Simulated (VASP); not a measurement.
# Band-edge properties of BeSe, part 5 of 7

Wanted: where the band edges of BeSe lie, how heavy the carriers are and how strain moves the gap. The start is a cell from a database of measured crystal structures.

VASP 6.6.1, plane waves and PAW; the level of theory is named at each step.

So far, least gap on mesh and path (eV): step 3 (bands on a dense mesh, LDA) 2.38; step 5 (bands with spin-orbit coupling, LDA, spin-orbit coupling) 2.23.

The database entry behind the starting cell differs from later determinations by our own check (about 1.3 % short), so it need not match the best structure at ambient conditions.

## Step 8: Bands on the mesh of the strain series

Level of this step: LDA; plane waves and PAW (Be, Se) (VASP).

The unstrained gap is taken on the mesh of the strained cells, so that mesh errors cancel.

File INCAR:

```
SYSTEM = BeSe
PREC = Accurate
ENCUT = 400
EDIFF = 1E-06
NELM = 100
ISMEAR = 0
SIGMA = 0.02
LREAL = .FALSE.
ALGO = Normal
GGA = CA
NBANDS = 16
LORBIT = 11
LWAVE = .FALSE.
LCHARG = .FALSE.
KPAR = 4
ISIF = 2
```

File POSCAR:

```
BeSe
1.0
    0.0000000000      2.5350000000      2.5350000000
    2.5350000000      0.0000000000      2.5350000000
    2.5350000000      2.5350000000      0.0000000000
Be Se
1 1
Direct
    0.0000000000      0.0000000000      0.0000000000
    0.2500000000      0.2500000000      0.2500000000
```

File KPOINTS:

```
Automatic mesh
0
Gamma
10 10 10
0 0 0
```

File KPOINTS_OPT:

```
Line mode
16
Line-mode
Reciprocal
  0.00000000   0.00000000   0.00000000 GAMMA
  0.50000000   0.00000000   0.50000000 X

  0.50000000   0.00000000   0.50000000 X
  0.50000000   0.25000000   0.75000000 W

  0.50000000   0.25000000   0.75000000 W
  0.37500000   0.37500000   0.75000000 K

  0.37500000   0.37500000   0.75000000 K
  0.00000000   0.00000000   0.00000000 GAMMA

  0.00000000   0.00000000   0.00000000 GAMMA
  0.50000000   0.50000000   0.50000000 L

  0.50000000   0.50000000   0.50000000 L
  0.62500000   0.25000000   0.62500000 U

  0.62500000   0.25000000   0.62500000 U
  0.50000000   0.25000000   0.75000000 W

  0.50000000   0.25000000   0.75000000 W
  0.50000000   0.50000000   0.50000000 L

  0.50000000   0.50000000   0.50000000 L
  0.37500000   0.37500000   0.75000000 K

  0.62500000   0.25000000   0.62500000 U
  0.50000000   0.00000000   0.50000000 X
```

The projector-augmented-wave data sets are Be and Se (LDA family, release 64).

On the command line:

```bash
$ mpirun -np 4 vasp_std
```

The log of the run:

```text
[... set-up lines as in an earlier step ...]
 entering main loop
       N       E                     dE             d eps       ncg     rms          rms(c)
DAV:   1     0.161336170870E+02    0.16134E+02   -0.30393E+03  1504   0.345E+02
DAV:   2    -0.934955349657E+01   -0.25483E+02   -0.24475E+02  2040   0.792E+01
DAV:   3    -0.102175420645E+02   -0.86799E+00   -0.86729E+00  1800   0.137E+01
DAV:   4    -0.102197816677E+02   -0.22396E-02   -0.22396E-02  1976   0.808E-01
DAV:   5    -0.102197876970E+02   -0.60293E-05   -0.60293E-05  1808   0.405E-02    0.374E+00
DAV:   6    -0.100711497752E+02    0.14864E+00   -0.60901E-02  1880   0.893E-01    0.225E+00
DAV:   7    -0.100083656184E+02    0.62784E-01   -0.10276E-01  1952   0.118E+00    0.248E-01
DAV:   8    -0.100085913732E+02   -0.22575E-03   -0.35118E-03  1688   0.265E-01    0.258E-02
DAV:   9    -0.100085921611E+02   -0.78790E-06   -0.19967E-05  2080   0.238E-02    0.203E-02
DAV:  10    -0.100085926732E+02   -0.51213E-06   -0.44778E-06  1720   0.765E-03
   1 F= -.10008593E+02 E0= -.10008593E+02  d E =-.224441E-29
 Start KPOINTS_OPT (optional k-point list driver)
k-point batch [1-47\160]
       N       E                     dE             ncg
DAV:   1     0.478878040113E+03   -0.10992E+05     1504
DAV:   2    -0.650639410685E+03   -0.11295E+04     2040
DAV:   3    -0.686226708315E+03   -0.35587E+02     1856
DAV:   4    -0.686314980098E+03   -0.88272E-01     2000
DAV:   5    -0.686315216880E+03   -0.23678E-03     1800
DAV:   6    -0.686315217946E+03   -0.10667E-05     1784
DAV:   7    -0.686315217973E+03   -0.27204E-07     1456
[...]
k-point batch [142-160\160]
       N       E                     dE             ncg
DAV:   1     0.719726825646E+04   -0.51222E+04      608
DAV:   2     0.672805680205E+04   -0.46921E+03      808
DAV:   3     0.671303718676E+04   -0.15020E+02      808
DAV:   4     0.671299596865E+04   -0.41218E-01      704
DAV:   5     0.671299584860E+04   -0.12005E-03      840
DAV:   6     0.671299584802E+04   -0.58133E-06      632
```

Wall time 6.4 s (4 MPI ranks of Intel Xeon 6975P-C (Granite Rapids), shared host); peak memory 0.55 GiB; 19 s of CPU time.

OUTCAR, selected parts (step 8):

```text
   k-points           NKPTS =     47   k-points in BZ     NKDIM =     47   number of bands    NBANDS=     16

   NELECT =       8.0000    total number of electrons

 E-fermi :   3.8997

 k-point     1 :       0.0000    0.0000    0.0000
  band No.  band energies     occupation
      1     -10.3543      2.00000
      2       3.7474      2.00000
      3       3.7474      2.00000
      4       3.7474      2.00000
      5       8.2640      0.00000
      6       8.6794      0.00000
      7       8.6794      0.00000
      8       8.6794      0.00000
      9      15.8388      0.00000
    ...

  Total        0.1678063      0.1678063      0.1678063      0.0000000      0.0000000      0.0000000
  in kB        8.2519192      8.2519192      8.2519192      0.0000000      0.0000000      0.0000000
  external PRESSURE =       8.2519192 kB  Pullay stress =       0.0000000 kB

  FREE ENERGIE OF THE ION-ELECTRON SYSTEM (eV)
  ---------------------------------------------------
  free  energy   TOTEN  =       -10.0085926732 eV

  energy  without entropy=      -10.0085926732  energy(sigma->0) =      -10.00859267

[... 9 parts as in an earlier step ...]

[... 8 further parts left out ...]
```

Numbers from this step:

```
electronic steps                  : 10
bands                             : 16
irreducible k points              : 47
free energy (TOTEN)               : -10.01 eV
Fermi energy                      : 3.900 eV
pressure                          : 0.8252 GPa
least gap on mesh and path        : 2.375 eV
least direct gap on mesh and path : 4.517 eV
```

The electronic bands at the labelled points (eV, zero at the valence-band top; v1 is the highest filled band, c1 the lowest empty one):

```
    point     v3     v2     v1    c1    c2     c3     c4
        Γ   0.00   0.00   0.00  4.52  4.93   4.93   4.93
        X  -5.30  -2.83  -2.83  2.38  4.12  11.92  11.92
        W  -4.55  -4.08  -3.54  6.06  7.15   7.25   8.26
        K  -4.84  -4.31  -2.37  3.59  6.81   9.82  10.22
        Γ   0.00   0.00   0.00  4.52  4.93   4.93   4.93
        L  -6.01  -1.15  -1.15  4.41  5.90   5.90   9.89
        U  -4.84  -4.31  -2.37  3.59  6.81   9.82  10.22
        W  -4.55  -4.08  -3.54  6.06  7.15   7.25   8.26
        L  -6.01  -1.15  -1.15  4.41  5.90   5.90   9.89
        K  -4.84  -4.31  -2.37  3.59  6.81   9.82  10.22
jump to U  -4.84  -4.31  -2.37  3.59  6.81   9.82  10.22
        X  -5.30  -2.83  -2.83  2.38  4.12  11.92  11.92
```

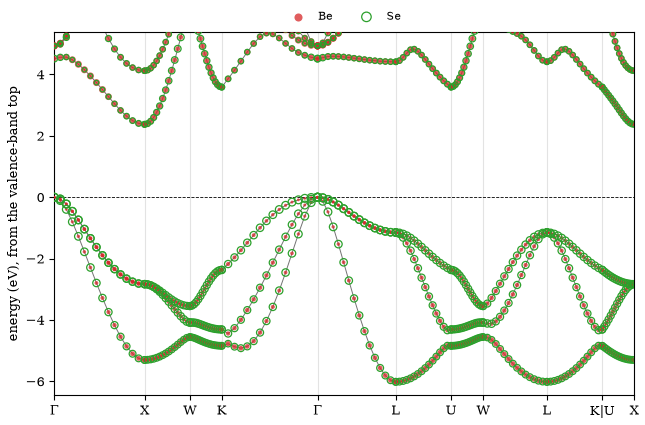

Electronic bands along the path; dots are coloured as in the legend, and their area grows with the weight.

On this path the gap is indirect, 2.38 eV, with the valence top at Γ and the conduction bottom at X. The least direct gap is 4.52 eV.

## Step 9: Strained cell, atoms relaxed, strain hydrostatic -0.5 %

Strain can move atoms inside the cell where symmetry leaves them free, so a relaxation comes before the gap is read.

Edit INCAR of step 8 so:

```diff
@@ -10,3 +10,3 @@
 GGA = CA
-NBANDS = 16
+NBANDS = 10
 LORBIT = 11
@@ -15,2 +15,5 @@
 KPAR = 4
+IBRION = 2
+NSW = 30
 ISIF = 2
+EDIFFG = -0.003
```

File POSCAR:

```
BeSe
1.0
    0.0000000000      2.5223250000      2.5223250000
    2.5223250000      0.0000000000      2.5223250000
    2.5223250000      2.5223250000      0.0000000000
Be Se
1 1
Direct
    0.0000000000      0.0000000000      0.0000000000
    0.2500000000      0.2500000000      0.2500000000
```

KPOINTS is that of step 8.

On the command line:

```bash
$ mpirun -np 4 vasp_std
```

The log of the run:

```text
[... set-up lines as in an earlier step ...]
 entering main loop
       N       E                     dE             d eps       ncg     rms          rms(c)
DAV:   1     0.171550998992E+02    0.17155E+02   -0.33595E+03   940   0.563E+02
DAV:   2    -0.930663409052E+01   -0.26462E+02   -0.25679E+02  1290   0.987E+01
DAV:   3    -0.102232509119E+02   -0.91662E+00   -0.91522E+00  1136   0.200E+01
DAV:   4    -0.102263718043E+02   -0.31209E-02   -0.31208E-02  1196   0.135E+00
DAV:   5    -0.102263803910E+02   -0.85867E-05   -0.85866E-05  1120   0.645E-02    0.381E+00
DAV:   6    -0.100695290548E+02    0.15685E+00   -0.88749E-02  1072   0.148E+00    0.229E+00
DAV:   7    -0.100036731472E+02    0.65856E-01   -0.14229E-01  1080   0.189E+00    0.267E-01
DAV:   8    -0.100038180347E+02   -0.14489E-03   -0.28703E-03  1058   0.360E-01    0.178E-02
DAV:   9    -0.100038198008E+02   -0.17661E-05   -0.16518E-05  1232   0.314E-02    0.189E-02
DAV:  10    -0.100038210231E+02   -0.12223E-05   -0.19734E-06  1078   0.883E-03    0.533E-03
DAV:  11    -0.100038209679E+02    0.55160E-07   -0.13885E-07   626   0.219E-03
   1 F= -.10003821E+02 E0= -.10003821E+02  d E =-.100038E+02
 curvature:   0.00 expect dE= 0.000E+00 dE for cont linesearch  0.000E+00
 trial: gam= 0.00000 g(F)=  0.606E-47 g(S)=  0.000E+00 ort = 0.000E+00 (trialstep = 0.100E+01)
 search vector abs. value=  0.100E-09
 reached required accuracy - stopping structural energy minimisation
```

Run time: 2.8 s. Hardware: 4 MPI ranks; peak memory 0.47 GiB.

Parts of OUTCAR (step 9):

```text
   ENCUT  =  400.0 eV  29.40 Ry    5.42 a.u.   5.82  5.82  5.82*2*pi/ulx,y,z

   NELECT =       8.0000    total number of electrons

 E-fermi :   4.0508

 k-point     1 :       0.0000    0.0000    0.0000
  band No.  band energies     occupation
      1     -10.3051      2.00000
      2       3.9002      2.00000
      3       3.9002      2.00000
      4       3.9002      2.00000
      5       8.5323      0.00000
      6       8.8279      0.00000
      7       8.8279      0.00000
      8       8.8279      0.00000
      9      16.0774      0.00000
    ...

  Total        0.4413036      0.4413036      0.4413036     -0.0000000      0.0000000      0.0000000
  in kB       22.0300207     22.0300207     22.0300207     -0.0000000      0.0000000      0.0000000
  external PRESSURE =      22.0300207 kB  Pullay stress =       0.0000000 kB

 POSITION                                       TOTAL-FORCE (eV/Angst)
 -----------------------------------------------------------------------------------
      0.00000      0.00000      0.00000         0.000000      0.000000      0.000000
      1.26116      1.26116      1.26116        -0.000000     -0.000000     -0.000000
 -----------------------------------------------------------------------------------
    total drift:                               -0.000000     -0.000000     -0.000000

  FREE ENERGIE OF THE ION-ELECTRON SYSTEM (eV)
  ---------------------------------------------------
  free  energy   TOTEN  =       -10.0038209679 eV

  energy  without entropy=      -10.0038209679  energy(sigma->0) =      -10.00382097

[... 5 parts as in an earlier step ...]

[... 12 further parts left out ...]
```

CONTCAR:

```
BeSe
   1.00000000000000
     0.0000000000000000    2.5223249999999999    2.5223249999999999
     2.5223249999999999    0.0000000000000000    2.5223249999999999
     2.5223249999999999    2.5223249999999999    0.0000000000000000
  Be              Se
     1     1
Direct
     0.0000000000000000    0.0000000000000000    0.0000000000000000
     0.2500000000000000    0.2500000000000000    0.2500000000000000
```

The forces vanish from the start, and no atom moves.

This step gave:

```
electronic steps               : 11
bands                          : 10
free energy (TOTEN)            : -10.00 eV
Fermi energy                   : 4.051 eV
pressure                       : 2.203 GPa
gap on the k-mesh              : 2.341 eV
least direct gap on the k-mesh : 4.632 eV
```

## Step 10: Bands of the strained cell, strain hydrostatic -0.5 %

The gap is read at the strained, relaxed geometry.

Edit INCAR of step 9 so:

```diff
@@ -10,3 +10,3 @@
 GGA = CA
-NBANDS = 10
+NBANDS = 16
 LORBIT = 11
@@ -15,5 +15,2 @@
 KPAR = 4
-IBRION = 2
-NSW = 30
 ISIF = 2
-EDIFFG = -0.003
```

POSCAR is that of step 9.

KPOINTS is that of step 9.

KPOINTS_OPT is that of step 8.

On the command line:

```bash
$ mpirun -np 4 vasp_std
```

The log of the run:

```text
[... set-up lines as in an earlier step ...]
 entering main loop
       N       E                     dE             d eps       ncg     rms          rms(c)
DAV:   1     0.158619216457E+02    0.15862E+02   -0.30653E+03  1504   0.349E+02
DAV:   2    -0.940234815257E+01   -0.25264E+02   -0.24330E+02  2016   0.786E+01
DAV:   3    -0.102242179336E+02   -0.82187E+00   -0.82134E+00  1848   0.136E+01
DAV:   4    -0.102263745307E+02   -0.21566E-02   -0.21566E-02  1920   0.789E-01
DAV:   5    -0.102263804118E+02   -0.58811E-05   -0.58810E-05  1856   0.397E-02    0.381E+00
DAV:   6    -0.100694743997E+02    0.15691E+00   -0.65483E-02  1880   0.922E-01    0.229E+00
DAV:   7    -0.100035855113E+02    0.65889E-01   -0.10858E-01  1928   0.121E+00    0.256E-01
DAV:   8    -0.100038180951E+02   -0.23258E-03   -0.36241E-03  1704   0.271E-01    0.281E-02
DAV:   9    -0.100038204460E+02   -0.23509E-05   -0.18334E-05  2112   0.226E-02    0.198E-02
DAV:  10    -0.100038207849E+02   -0.33890E-06   -0.15910E-06  1712   0.579E-03
   1 F= -.10003821E+02 E0= -.10003821E+02  d E =-.238420E-40
 Start KPOINTS_OPT (optional k-point list driver)
k-point batch [1-47\160]
       N       E                     dE             ncg
DAV:   1     0.509679739070E+03   -0.11067E+05     1504
DAV:   2    -0.615212088136E+03   -0.11249E+04     2016
DAV:   3    -0.650797157543E+03   -0.35585E+02     1864
DAV:   4    -0.650886533854E+03   -0.89376E-01     1976
DAV:   5    -0.650886766338E+03   -0.23248E-03     1848
DAV:   6    -0.650886767351E+03   -0.10139E-05     1728
DAV:   7    -0.650886767383E+03   -0.31681E-07     1504
[...]
k-point batch [142-160\160]
       N       E                     dE             ncg
DAV:   1     0.773676977558E+04   -0.54386E+04      608
DAV:   2     0.726168549628E+04   -0.47508E+03      792
DAV:   3     0.724696765942E+04   -0.14718E+02      784
DAV:   4     0.724692505364E+04   -0.42606E-01      744
DAV:   5     0.724692492448E+04   -0.12916E-03      816
DAV:   6     0.724692492382E+04   -0.65567E-06      704
```

Wall time 6.8 s (4 MPI ranks); peak memory 0.57 GiB.

Parts of OUTCAR (step 10):

```text
   NELECT =       8.0000    total number of electrons

 E-fermi :   4.0826

 k-point     1 :       0.0000    0.0000    0.0000
  band No.  band energies     occupation
      1     -10.3052      2.00000
      2       3.9002      2.00000
      3       3.9002      2.00000
      4       3.9002      2.00000
      5       8.5321      0.00000
      6       8.8279      0.00000
      7       8.8279      0.00000
      8       8.8279      0.00000
      9      16.0769      0.00000
    ...

  Total        0.4400511      0.4400511      0.4400511     -0.0000000      0.0000000      0.0000000
  in kB       21.9674986     21.9674986     21.9674986     -0.0000000      0.0000000      0.0000000
  external PRESSURE =      21.9674986 kB  Pullay stress =       0.0000000 kB

 POSITION                                       TOTAL-FORCE (eV/Angst)
 -----------------------------------------------------------------------------------
      0.00000      0.00000      0.00000        -0.000000     -0.000000      0.000000
      1.26116      1.26116      1.26116         0.000000      0.000000     -0.000000
 -----------------------------------------------------------------------------------
    total drift:                               -0.000000     -0.000000     -0.000000

  FREE ENERGIE OF THE ION-ELECTRON SYSTEM (eV)
  ---------------------------------------------------
  free  energy   TOTEN  =       -10.0038207849 eV

  energy  without entropy=      -10.0038207849  energy(sigma->0) =      -10.00382078

[... 9 parts as in an earlier step ...]

[... 8 further parts left out ...]
```

Numbers from this step:

```
electronic steps                  : 10
bands                             : 16
Fermi energy                      : 4.083 eV
pressure                          : 2.197 GPa
least gap on mesh and path        : 2.341 eV
least direct gap on mesh and path : 4.632 eV
```

The electronic bands at the labelled points (eV, zero at the valence-band top; v1 is the highest filled band, c1 the lowest empty one):

| point | v3 | v2 | v1 | c1 | c2 | c3 | c4 |
| --- | --- | --- | --- | --- | --- | --- | --- |
| Γ | 0.00 | 0.00 | 0.00 | 4.63 | 4.93 | 4.93 | 4.93 |
| X | -5.38 | -2.89 | -2.89 | 2.34 | 4.11 | 12.05 | 12.05 |
| W | -4.62 | -4.17 | -3.62 | 6.08 | 7.20 | 7.25 | 8.35 |
| K | -4.91 | -4.39 | -2.42 | 3.57 | 6.84 | 9.90 | 10.33 |
| Γ | 0.00 | 0.00 | 0.00 | 4.63 | 4.93 | 4.93 | 4.93 |
| L | -6.11 | -1.17 | -1.17 | 4.47 | 5.90 | 5.90 | 9.93 |
| U | -4.91 | -4.39 | -2.42 | 3.57 | 6.84 | 9.90 | 10.33 |
| W | -4.62 | -4.17 | -3.62 | 6.08 | 7.20 | 7.25 | 8.35 |
| L | -6.11 | -1.17 | -1.17 | 4.47 | 5.90 | 5.90 | 9.93 |
| K | -4.91 | -4.39 | -2.42 | 3.57 | 6.84 | 9.90 | 10.33 |
| jump to U | -4.91 | -4.39 | -2.42 | 3.57 | 6.84 | 9.90 | 10.33 |
| X | -5.38 | -2.89 | -2.89 | 2.34 | 4.11 | 12.05 | 12.05 |

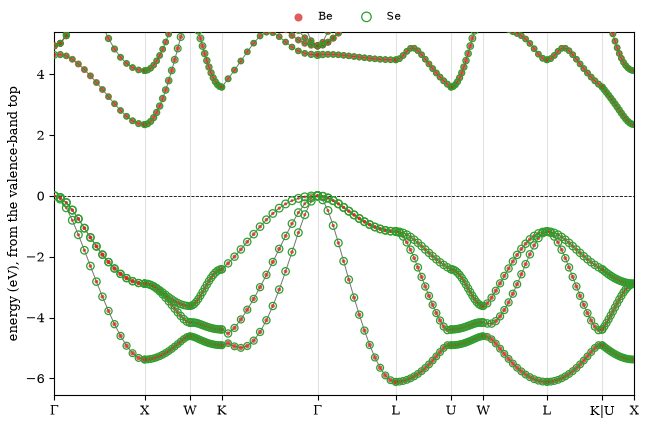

Electronic bands along the path; dots are coloured as in the legend, and their area grows with the weight.

For the least gap on mesh and path, step 8 gave 2.38 eV; this run, with strain hydrostatic -0.5 %, gives 2.34 eV.

## Step 11: Strained cell, atoms relaxed, strain hydrostatic 0.5 %

Edit INCAR of step 10 so:

```diff
@@ -10,3 +10,3 @@
 GGA = CA
-NBANDS = 16
+NBANDS = 10
 LORBIT = 11
@@ -15,2 +15,5 @@
 KPAR = 4
+IBRION = 2
+NSW = 30
 ISIF = 2
+EDIFFG = -0.003
```

File POSCAR:

```
BeSe
1.0
    0.0000000000      2.5476750000      2.5476750000
    2.5476750000      0.0000000000      2.5476750000
    2.5476750000      2.5476750000      0.0000000000
Be Se
1 1
Direct
    0.0000000000      0.0000000000      0.0000000000
    0.2500000000      0.2500000000      0.2500000000
```

KPOINTS is that of step 10.

On the command line:

```bash
$ mpirun -np 4 vasp_std
```

The log of the run:

```text
[... set-up lines as in an earlier step ...]
 entering main loop
       N       E                     dE             d eps       ncg     rms          rms(c)
DAV:   1     0.158560358015E+02    0.15856E+02   -0.33064E+03   940   0.551E+02
DAV:   2    -0.932094244135E+01   -0.25177E+02   -0.24388E+02  1282   0.963E+01
DAV:   3    -0.102065781300E+02   -0.88564E+00   -0.88386E+00  1150   0.197E+01
DAV:   4    -0.102098092726E+02   -0.32311E-02   -0.32310E-02  1148   0.135E+00
[...]
DAV:   8    -0.100093883853E+02   -0.14361E-03   -0.27937E-03  1066   0.340E-01    0.220E-02
DAV:   9    -0.100093906568E+02   -0.22716E-05   -0.30478E-05  1198   0.377E-02    0.188E-02
DAV:  10    -0.100093915644E+02   -0.90759E-06   -0.38362E-06  1116   0.948E-03
   1 F= -.10009392E+02 E0= -.10009392E+02  d E =-.100094E+02
[...]
reached required accuracy - stopping structural energy minimisation
```

Wall time 3 s (4 MPI ranks); peak memory 0.46 GiB.

OUTCAR, selected parts (step 11):

```text
  Total       -0.0878530     -0.0878530     -0.0878530     -0.0000000      0.0000000     -0.0000000
  in kB       -4.2560351     -4.2560351     -4.2560351     -0.0000000      0.0000000     -0.0000000
  external PRESSURE =      -4.2560351 kB  Pullay stress =       0.0000000 kB

 POSITION                                       TOTAL-FORCE (eV/Angst)
 -----------------------------------------------------------------------------------
      0.00000      0.00000      0.00000         0.000000      0.000000      0.000000
      1.27384      1.27384      1.27384        -0.000000     -0.000000     -0.000000
 -----------------------------------------------------------------------------------
    total drift:                               -0.000000     -0.000000     -0.000000

  FREE ENERGIE OF THE ION-ELECTRON SYSTEM (eV)
  ---------------------------------------------------
  free  energy   TOTEN  =       -10.0093915644 eV

  energy  without entropy=      -10.0093915644  energy(sigma->0) =      -10.00939156

[... 2 parts as in an earlier step ...]

[... 2 further parts left out ...]
[key lines of the parts left out:]
E-fermi :   3.7223
```

The forces vanish from the start, and no atom moves.

(Continued in part 6 of 7.)

[Lines on the potential files, build, host, timing and source positions are cut from VASP's logs without a mark.]

[Logs are printed without paths, hosts, clocks, repeated set-up lines and the standing remarks that a program may print on its own settings, such as how far it seeks lower states.]

[Hosts, paths, dates, database ids (printed as entryN), source tags and the programs' standing remarks are cut or masked in the printed files.]

[In band tables of VASP the shares of atoms and orbitals are scaled to a sum of 1 inside the atoms' spheres.]
